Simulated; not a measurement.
# MgI2: band edges against volume

How does the volume move the gap of MgI2?

Main program and level: unnamed code; DFT LDA, scalar-relativistic, plane waves, PAW.

The database entry behind the starting cell has ideal inner coordinates that were not refined, so it need not match the best structure at ambient conditions.

### Step 1. Set-up

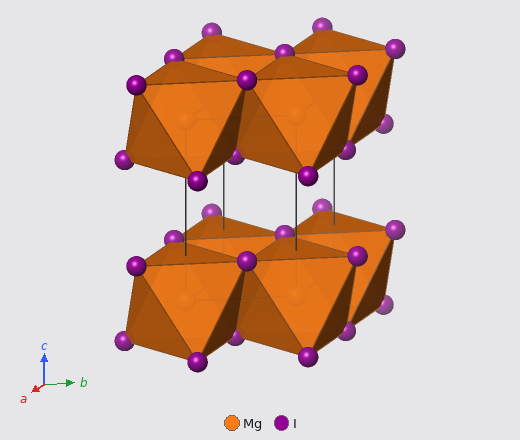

The cell as given, slightly off an axis (magnesium orange, iodine purple). Some periodic images of atoms are drawn too.

### Step 2. The cell as tabulated

The cell keeps its given size, so that the results do not carry the functional's error in volume. The ions relax in it.

input.yaml

```yaml
crystal:
  lattice:
    - [4.14, 0.0, 0.0]
    - [-2.07, 3.585345, 0.0]
    - [0.0, 0.0, 6.88]
  atoms:
    - { symbol: Mg, position: [0.0, 0.0, 0.0] }
    - { symbol: I, position: [0.333333, 0.666667, 0.25] }
    - { symbol: I, position: [0.666667, 0.333333, 0.75] }
kpoints:
  mp_grid: { grid: [6, 6, 4] }
hamiltonian:
  xc: lda
scf:
  occupations: { method: gaussian, width: 0.02 }
output:
  forces: true
  stress: true
  eigenvalues: true
  populations: true
  write_density: true
  write_potential: true
  elf: true
  volumetric_format: npy
relax:
  adjacent_minimum: "off"
  f_tol: 0.001
  max_steps: 60
```

Run with:

```console
dft run input.yaml --threads 4 --pin off --max-ram 8192MiB --backend cpu --events-out ev --progress --plain --runs-dir out
```

Numbers of over 12 decimals in the logs are rounded to 6 here.

The log of the run:

```text
Warning: the atoms were moved onto the symmetric positions of the space group found under crystal.symmetry.tolerance 1.0e-5 (fractional; no operation is sought that the atoms, as they stand in a round, miss by more than twice it, and no atom is moved by as much as it), and the run uses the moved positions. Before a round's move an operation carried an atom to 4.14e-6 Å from where it should land, the largest such dist [...]
Warning: output.stress: scf.convergence.dr2_threshold = 1e-9 eV (the default of a walk held to its f_tol) is looser than the 3e-10 eV advised for a printed stress (1e-10 eV for each atom of the cell: 3). What an SCF threshold leaves in a stress goes as its square root, and in the free energy as the threshold itself, and one threshold admits the most on a small cell: [figures from the program's tests cut] Every solve  [...]
Engine: dft, aarch64-unknown-linux-gnu
Pseudopotentials: kind: paw
Pseudopotential: Mg, paw, valence charge 10, recommended cutoff 420 eV (normal), Mg.paw
Pseudopotential: I, paw, valence charge 17, recommended cutoff 420 eV (normal), I.paw
Functional definition: SPW92
  exchange = slater_x
  correlation = pw_c
Crystal: 3 atoms, lattice volume = 102.122 Å³
Basis set: ecut = 420 eV, 1979 PW (Γ)
Bands: 27, of which v1, the nominal top of the filled ones, is band 22 counted from 1 (21 counted from 0)
Symmetry: 12 space group operations
Space group: P-3m1 (ITA 164), of the structure as read, at distance tolerance 4.7e-5 Å
k-points: 24 of 144
Non-local potential: Mg, projectors of the file, l = 0: 3, l = 1: 2, l = 2: 1
Non-local potential: I, projectors of the file, l = 0: 2, l = 1: 2, l = 2: 2, l = 3: 2
PAW form: soft (Blöchl's): semilocal exchange-correlation on the pseudo side does not see the compensation charge
PAW frozen core: Mg, regenerated for the run's functional, and the local potential with it (the file was generated under x = pbe(κ = 0.804, μ = 0.219515), c = pbe(β = 0.066725))
PAW frozen core: I, regenerated for the run's functional, and the local potential with it (the file was generated under x = pbe(κ = 0.804, μ = 0.219515), c = pbe(β = 0.066725))
PAW one-centre angular grid: Mg, 110 points (default); XC on 64 Gauss nodes
PAW one-centre angular grid: I, 590 points (default); XC on 64 Gauss nodes
Initial density: superposition of atomic densities (neutral atoms: chi_scale 0, normalization atom), corrected by the library's trained network
Initial wavefunctions: pseudopotential atomic-orbital guess
Functional: x = slater, c = lda
SCF iter   1: F=—  HF=-16616.495593 eV  |F-HF|=—  |Δ(HF+E_count)|=         —  Δρ=4.67e-3  dr2=7.26e-3  ethr=1.77e-3  ⟨swp⟩=8.0  Hψ=3296  notcnv=0
preconditioner: auto → Resta (q_TF=auto, 2.371 Å⁻¹)  ε∞=3.1  [insulator: Δε(μ)=3.325 eV  Ē_g=10.035 eV  σ=0.020 eV  W_gap=1.00  n_scr=22 (ndim 8)  ℏωp=14.7 eV  f_vac=0.077  D(μ)=0.00/eV (n_scr^D=0)  ε∞_Penn≈3.1]
SCF iter   2: F=—  HF=-16616.491182 eV  |F-HF|=—  |Δ(HF+E_count)|=   4.41e-3  Δρ=2.23e-3  dr2=2.24e-3  ethr=1.65e-5  ⟨swp⟩=2.2  Hψ=1472  notcnv=0  defer=23
SCF iter   3: F=—  HF=-16616.490823 eV  |F-HF|=—  |Δ(HF+E_count)|=   3.58e-4  Δρ=5.03e-4  dr2=2.28e-4  ethr=5.10e-6  ⟨swp⟩=2.0  Hψ=1245  notcnv=0  defer=23
SCF iter   4: F=—  HF=-16616.490790 eV  |F-HF|=—  |Δ(HF+E_count)|=   3.28e-5  Δρ=1.52e-4  dr2=2.26e-5  ethr=5.19e-7  ⟨swp⟩=3.0  Hψ=1128  notcnv=0  defer=23
SCF iter   5: F=—  HF=-16616.490792 eV  |F-HF|=—  |Δ(HF+E_count)|=   1.60e-6  Δρ=2.49e-5  dr2=9.05e-7  ethr=5.15e-8  ⟨swp⟩=1.3  Hψ=714  notcnv=0  defer=23
SCF iter   6: F=-16616.490792 eV  HF=-16616.490792 eV  |F-HF|=6.64e-9  |Δ(HF+E_count)|=   1.40e-7  Δρ=9.82e-6  dr2=9.26e-8  ethr=2.27e-10  ⟨swp⟩=14.5  Hψ=5182  notcnv=0
SCF 1 converged in 6 iterations: F = -16616.490792 eV  dr2 = 9.26e-8
  greatest PAW one-centre occupation: 1.000 electrons in one spin orbital (limit 2), on the Mg atom at site 0 (counted from 0), in its partial waves of l = 0
relax step   1: F+E_penalty+E_count = -16616.49079220 eV  Δ(F+E_penalty+E_count) = +0.000e0 eV  max|allowed force component| = 3.753e-1 eV/Å  Δτ_max = 0.0000 Å  (6 SCF iters, dr2 threshold 1.00e-7 eV, accepted)
Initial density: handed on by an earlier stage of this run
Initial wavefunctions: those handed on with the density
iter 1 solved again at ethr=5.15e-5 eV; its pass at ethr=3.10e-3 eV (dr2=2.26e-2 eV) is discarded
SCF iter   1: F=—  HF=-16616.514440 eV  |F-HF|=—  |Δ(HF+E_count)|=         —  Δρ=4.49e-3  dr2=1.75e-2  ethr=5.15e-5  ⟨swp⟩=2.0  Hψ=2870  notcnv=0  defer=24
preconditioner: auto → Resta (q_TF=auto, 2.371 Å⁻¹)  ε∞=3.1  [insulator: Δε(μ)=3.425 eV  Ē_g=10.246 eV  σ=0.020 eV  W_gap=1.00  n_scr=22 (ndim 8)  ℏωp=14.7 eV  f_vac=0.117  D(μ)=0.00/eV (n_scr^D=0)  ε∞_Penn≈3.1]
SCF iter   2: F=—  HF=-16616.510280 eV  |F-HF|=—  |Δ(HF+E_count)|=   4.16e-3  Δρ=2.44e-3  dr2=4.25e-3  ethr=3.98e-5  ⟨swp⟩=2.5  Hψ=838  notcnv=0  defer=24
SCF iter   3: F=—  HF=-16616.509086 eV  |F-HF|=—  |Δ(HF+E_count)|=   1.19e-3  Δρ=3.59e-4  dr2=2.39e-4  ethr=9.67e-6  ⟨swp⟩=2.1  Hψ=896  notcnv=0  defer=24
SCF iter   4: F=—  HF=-16616.509044 eV  |F-HF|=—  |Δ(HF+E_count)|=   4.20e-5  Δρ=1.18e-4  dr2=1.87e-5  ethr=5.44e-7  ⟨swp⟩=2.2  Hψ=843  notcnv=0  defer=24
SCF iter   5: F=-16616.509045 eV  HF=-16616.509045 eV  |F-HF|=1.14e-7  |Δ(HF+E_count)|=   5.54e-7  Δρ=2.05e-5  dr2=4.91e-7  ethr=2.00e-8  ⟨swp⟩=17.0  Hψ=5949  notcnv=0
SCF 2 converged in 5 iterations: F = -16616.509045 eV  dr2 = 4.91e-7
relax step   2: F+E_penalty+E_count = -16616.50904452 eV  Δ(F+E_penalty+E_count) = -1.825e-2 eV  max|allowed force component| = 2.437e-1 eV/Å  Δτ_max = 0.1232 Å  (5 SCF iters, dr2 threshold 8.81e-6 eV, accepted)
SCF iter   1: F=—  HF=-16616.521063 eV  |F-HF|=—  |Δ(HF+E_count)|=         —  Δρ=1.89e-3  dr2=3.28e-3  ethr=6.68e-5  ⟨swp⟩=5.5  Hψ=1915  notcnv=0  defer=24
preconditioner: auto → Resta (q_TF=auto, 2.371 Å⁻¹)  ε∞=3.1  [insulator: Δε(μ)=3.391 eV  Ē_g=10.173 eV  σ=0.020 eV  W_gap=1.00  n_scr=22 (ndim 8)  ℏωp=14.7 eV  f_vac=0.091  D(μ)=0.00/eV (n_scr^D=0)  ε∞_Penn≈3.1]
SCF iter   2: F=—  HF=-16616.520294 eV  |F-HF|=—  |Δ(HF+E_count)|=   7.69e-4  Δρ=9.89e-4  dr2=6.79e-4  ethr=7.45e-6  ⟨swp⟩=2.8  Hψ=1253  notcnv=0  defer=24
SCF iter   3: F=—  HF=-16616.520106 eV  |F-HF|=—  |Δ(HF+E_count)|=   1.88e-4  Δρ=2.05e-4  dr2=5.66e-5  ethr=1.54e-6  ⟨swp⟩=2.0  Hψ=730  notcnv=0  defer=24
SCF iter   4: F=-16616.520095 eV  HF=-16616.520095 eV  |F-HF|=3.06e-7  |Δ(HF+E_count)|=   1.08e-5  Δρ=5.08e-5  dr2=2.86e-6  ethr=8.44e-9  ⟨swp⟩=15.6  Hψ=5443  notcnv=0
SCF 3 converged in 4 iterations: F = -16616.520095 eV  dr2 = 2.86e-6
relax step   3: F+E_penalty+E_count = -16616.52009494 eV  Δ(F+E_penalty+E_count) = -1.105e-2 eV  max|allowed force component| = 2.254e-2 eV/Å  Δτ_max = 0.0505 Å  (4 SCF iters, dr2 threshold 3.71e-6 eV, accepted)
[...]
relax step   4: F+E_penalty+E_count = -16616.52019123 eV  Δ(F+E_penalty+E_count) = -9.628e-5 eV  max|allowed force component| = 6.456e-4 eV/Å  Δτ_max = 0.0042 Å  (4 SCF iters, dr2 threshold 3.17e-8 eV, accepted)
iter 1 solved again at ethr=1.41e-11 eV; its pass at ethr=3.10e-3 eV (dr2=6.20e-9 eV) is discarded
SCF iter   1: F=—  HF=-16616.520191 eV  |F-HF|=—  |Δ(HF+E_count)|=         —  Δρ=2.50e-6  dr2=6.20e-9  ethr=1.41e-11  ⟨swp⟩=1.0  Hψ=1872  notcnv=0
SCF iter   2: F=—  HF=-16616.520191 eV  |F-HF|=—  |Δ(HF+E_count)|=  3.49e-10  Δρ=1.38e-6  dr2=2.04e-9  ethr=1.41e-11  ⟨swp⟩=1.0  Hψ=624  notcnv=0
SCF iter   3: F=-16616.520191 eV  HF=-16616.520191 eV  |F-HF|=2.55e-11  |Δ(HF+E_count)|=  9.09e-11  Δρ=2.55e-7  dr2=1.01e-10  ethr=2.27e-12  ⟨swp⟩=7.0  Hψ=2999  notcnv=0
SCF 5 converged in 3 iterations: F = -16616.520191 eV  dr2 = 1.01e-10
relax step   5: F+E_penalty+E_count = -16616.52019123 eV  Δ(F+E_penalty+E_count) = -8.295e-10 eV  max|allowed force component| = 6.686e-4 eV/Å  Δτ_max = 0.0000 Å  (3 SCF iters, accepted)
SCF converged after 3 iterations
Free energy (F): -16616.520191 eV
Harris-Foulkes:  -16616.520191 eV  (|F-HF|=2.55e-11)
Internal energy: -16616.520191 eV  (E = F + TS)
E sigma→0 (E₀):  -16616.520191 eV
Fermi energy:    6.396614 eV
--- Per-component energies (eV) ---
  E_band       = -1131.885841
  E_kinetic    = 456.616386
  E_local      = -5877.546780  (includes V_loc(G=0)·N_el)
  E_nonlocal   = -74.786690
  E_hartree    = 2764.701537
  E_xc         = -283.907283
  E_vxc        = -295.435854  (∫ρ·V_xc dr)
  E_paw        = -9592.255817  (= ΣΔE_a)
  E_vpaw       = -870.135920  (= ΣTr[D̂ρ^β])
  E_aug_tail   = 0.000116  (compensation charges beyond the density's cutoff)
  E_ewald      = -4011.054570
  E_core_change = 1.712909  (= ΣΔE_core)
  E_smearing   = -0.000000  (= −TS)
  E_closure    = -0.000000  (closes the sum)
  Σ components = -16616.520191   (vs F -16616.520191, Δ=0.00e0)
--- Forces (eV/Å), atoms counted from 1 ---
  atom   1  Mg     0.00000000     0.00000000     0.00000000
  atom   2  I      0.00000000     0.00000000    -0.00066859
  atom   3  I      0.00000000    -0.00000000     0.00066859
  max |Σ_I F_I| component: 2.04e-30 eV/Å
--- Stress (GPa, compression-positive) ---
       -1.057041      -0.000000      -0.000000
        0.000000      -1.057041      -0.000000
       -0.000000      -0.000000      -0.622967
  P = ⅓ Tr σ = -0.9123 GPa (-9.123 kbar)
--- Band table (eV; the first three rows and the last of 24) ---
  k-point 0: bands = [... 18 lower, 4.2177, 4.6095, 4.6095, 4.6960, 8.2038, 9.3016, 11.3088, 11.3088, ... 1 higher]
  k-point 1: bands = [... 18 lower, 4.2558, 4.2558, 4.5698, 4.5698, 8.7347, 9.3505, 11.2159, 11.2159, ... 1 higher]
  k-point 2: bands = [... 18 lower, 4.3076, 4.3076, 4.5163, 4.5163, 9.1929, 9.3823, 11.1365, 11.1365, ... 1 higher]
  k-point 23: bands = [... 18 lower, 1.8476, 2.4381, 4.1332, 4.1332, 9.4721, 10.3975, 10.3975, 11.8854, ... 1 higher]
--- Relaxed structure (5 steps of the walk, 5 accepted, 0 SCFs on fresh bases) ---
  F+E_penalty+E_count = -16616.52019123 eV   max|allowed force component| = 6.686e-4 eV/Å
  atoms:
    - { symbol: Mg, position: [0, 0, 0.0] }
    - { symbol: I, position: [0.333333, 0.666667, 0.238822] }
    - { symbol: I, position: [0.666667, 0.333333, 0.761178] }
--- Löwdin populations: 3 sites ---
  site symbol       q [e]
     0     Mg      8.6427
     1      I     17.5628
     2      I     17.5628
  spilling = 0.005267 (of n_electrons = 44.000000)
```

The job ended after 3.6 s (4 threads of Arm Neoverse V2, shared host; peak memory 0.48 GiB; 13 s of CPU time).

Relaxation path:

| step | energy less that of the first step (eV) | largest force component (eV/Å) |
| --- | --- | --- |
| 1 | 0.0000 | 0.3753 |
| 2 | -0.0183 | 0.2437 |
| 3 | -0.0293 | 0.0225 |
| 4 | -0.0294 | 0.0006 |
| 5 | -0.0294 | 0.0007 |

Forces are held to the 12 operations that the run works with; a distortion that breaks them can't arise in this run.

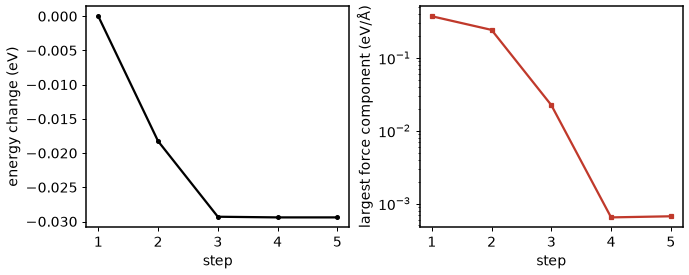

Energy and largest force along the relaxation.

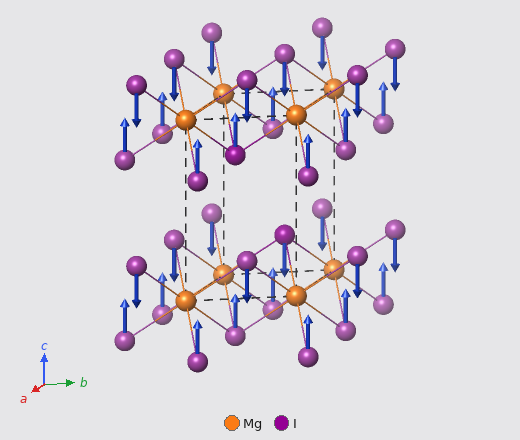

Displacements in the relaxation, exaggerated; the longest in the cell stands for 0.08 Å. Some periodic images of atoms are drawn too.

The atoms that moved most (Å):

| atom | dx | dy | dz | length |
| --- | --- | --- | --- | --- |
| I2 | 0.000 | 0.000 | -0.077 | 0.077 |
| I3 | 0.000 | 0.000 | 0.077 | 0.077 |

The relaxed structure:

```cif
data_structure
_symmetry_space_group_name_H-M 'P 1'
_symmetry_Int_Tables_number 1
_cell_length_a 4.1400
_cell_length_b 4.1400
_cell_length_c 6.8800
_cell_angle_alpha 90.000
_cell_angle_beta 90.000
_cell_angle_gamma 120.000
_cell_volume 102.12
loop_
_atom_site_label
_atom_site_type_symbol
_atom_site_fract_x
_atom_site_fract_y
_atom_site_fract_z
_atom_site_occupancy
Mg1 Mg 0.00000 0.00000 0.00000 1
I2 I 0.33333 0.66667 0.23882 1
I3 I 0.66667 0.33333 0.76118 1
```

This step gave:

```yaml
free_energy: -16616.5202 eV
pressure: -0.9123 GPa
energy_per_atom: -5538.8401 eV
volume_per_atom: 34.04 Å³
vbm_k: 0, 0, 0
cbm_k: 0, -0.5, 0.25
gap_on_the_ground_state_mesh: 3.402 eV
direct_gap_on_the_ground_state_mesh: 3.508 eV
```

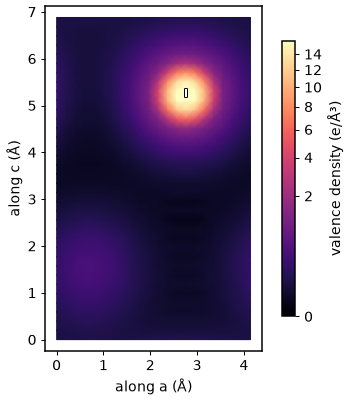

Valence density in the ac plane at fractional y = 0.333, with atoms of I within 0.2 Å of it. It is the smooth field of the valence electrons, not physical close to the nuclei. The colour scale is stretched toward low values.

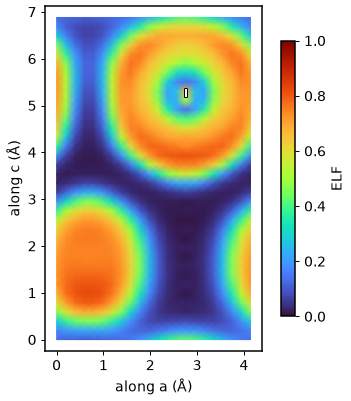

ELF in the ac plane at fractional y = 0.333, with atoms of I within 0.2 Å of it. It is the smooth field of the valence electrons, not physical close to the nuclei.

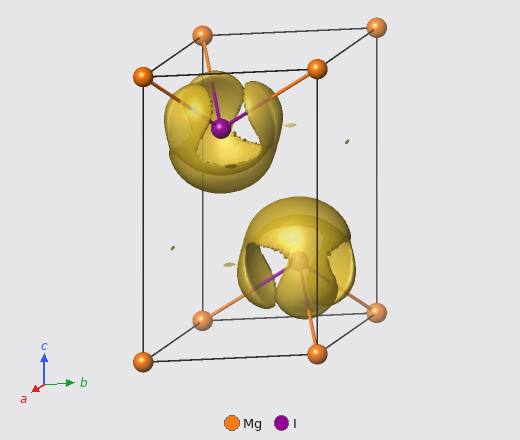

Surface of ELF = 0.74. Bonds to atoms that aren't drawn are left out.

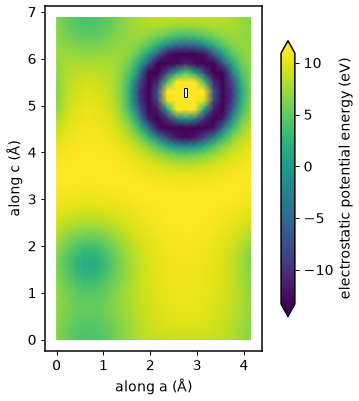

Electrostatic potential energy in the ac plane at fractional y = 0.333, with atoms of I within 0.2 Å of it. With pseudopotentials it is smooth inside the atoms' cores, unlike the true potential.

### Step 3. Another volume, V/V0 1.06

The geometry is relaxed under the constraints or the target pressure that the input names.

The next volume of the series.

The cell differs from the one that the last finished run ended in (a 4.140 → 4.221 Å, b 4.140 → 4.221 Å, c 6.880 → 7.015 Å).

input.yaml

```yaml
crystal:
  lattice:
    - [4.2211969838, 0.0, 0.0]
    - [-2.1105984919, 3.6556638223, 0.0]
    - [0.0, 0.0, 7.0149362183]
  atoms:
    - { symbol: Mg, position: [0.0, 0.0, 0.0] }
    - { symbol: I, position: [0.3333333333, 0.6666666667, 0.2388216771] }
    - { symbol: I, position: [0.6666666667, 0.3333333333, 0.7611783229] }
kpoints:
  mp_grid: { grid: [6, 6, 4] }
hamiltonian:
  xc: lda
scf:
  occupations: { method: gaussian, width: 0.02 }
output:
  forces: true
  stress: true
  eigenvalues: true
relax:
  adjacent_minimum: "off"
  f_tol: 0.001
  max_steps: 60
  cell: { stress_tol: 0.02, fix: [volume] }
```

The log of the run:

```text
[...]
Crystal: 3 atoms, lattice volume = 108.249 Å³
Basis set: ecut = 420 eV, 2105 PW (Γ)
Bands: 27, of which v1, the nominal top of the filled ones, is band 22 counted from 1 (21 counted from 0)
Symmetry: 12 space group operations
[...]
k-points: 24 of 144
[...]
F+E_penalty+E_count = -16616.49166796 eV   max|allowed force component| = 1.299e-4 eV/Å   (the final SCF, on the basis selected at the relaxed cell)
  cell:  # Å, volume = 108.2494 Å³
    - [4.118559, 0.0, 0.0]
    - [-2.059279, 3.566777, 0]
    - [0.0, 0, 7.368929]
  atoms:
    - { symbol: Mg, position: [0, 0, 7.418699566154575e-19] }
    - { symbol: I, position: [0.333333, 0.666667, 0.224279] }
    - { symbol: I, position: [0.666667, 0.333333, 0.775721] }
[key lines of the parts left out:]
SCF converged after 6 iterations
Free energy (F): -16616.491668 eV
Fermi energy:    5.729226 eV
P = ⅓ Tr σ = -0.7980 GPa (-7.980 kbar)
```

Run time: 5.7 s. Hardware: 4 threads; peak memory 0.48 GiB; 20 s of CPU time.

Relaxation path:

| step | energy less that of the first step (eV) | largest force component (eV/Å) | pressure (GPa) | volume (Å³) |
| --- | --- | --- | --- | --- |
| 1 | 0.0000 | 0.2669 | -2.40 | 108.25 |
| 2 | -0.0221 | 0.1275 | -1.01 | 108.25 |
| 3 | -0.0318 | 0.0237 | -1.13 | 108.25 |
| 4 | -0.0352 | 0.0058 | -1.00 | 108.25 |
| 5 | -0.0365 | 0.0025 | -0.80 | 108.25 |
| 6 | -0.0365 | 0.0002 | -0.80 | 108.25 |
| 7* | -0.0365 | 0.0001 | -0.80 | 108.25 |

Relaxation steps marked * repeat the geometry before them on a plane-wave basis chosen anew for their cell, so energy and pressure can jump there.

Forces are held to the 12 operations that the run works with; a distortion that breaks them can't arise in this run.

| conventional cell, symmetrised | before | after | change |
| --- | --- | --- | --- |
| a (Å) | 4.221 | 4.119 | -2.4 % |
| b (Å) | 4.221 | 4.119 | -2.4 % |
| c (Å) | 7.015 | 7.369 | +5.0 % |
| volume (Å³/atom) | 36.08 | 36.08 | +0.0 % |

The atoms that moved most (Å, as changes of fractional coordinates times the final cell):

| atom | dx | dy | dz | length |
| --- | --- | --- | --- | --- |
| I3 | 0.000 | 0.000 | 0.107 | 0.107 |
| I2 | 0.000 | 0.000 | -0.107 | 0.107 |

The relaxed structure:

```
Mg I
1.0
     4.11856    0.00000    0.00000
    -2.05928    3.56678    0.00000
     0.00000    0.00000    7.36893
Mg I
1 2
Direct
  0.00000 0.00000 0.00000
  0.33333 0.66667 0.22428
  0.66667 0.33333 0.77572
```

The relaxation ends with a largest force component of 1.3e-4 eV/Å.

(Continued in part 2 of 4.)

[Launcher and loader lines and one remark on files are left out of these logs.]

[Logs are printed without paths, hosts, clocks, repeated set-up lines and the standing remarks that a program may print on its own settings, such as how far it seeks lower states.]

[Hosts, paths, dates, database ids (printed as entryN), source tags and the programs' standing remarks are cut or masked in the printed files.]
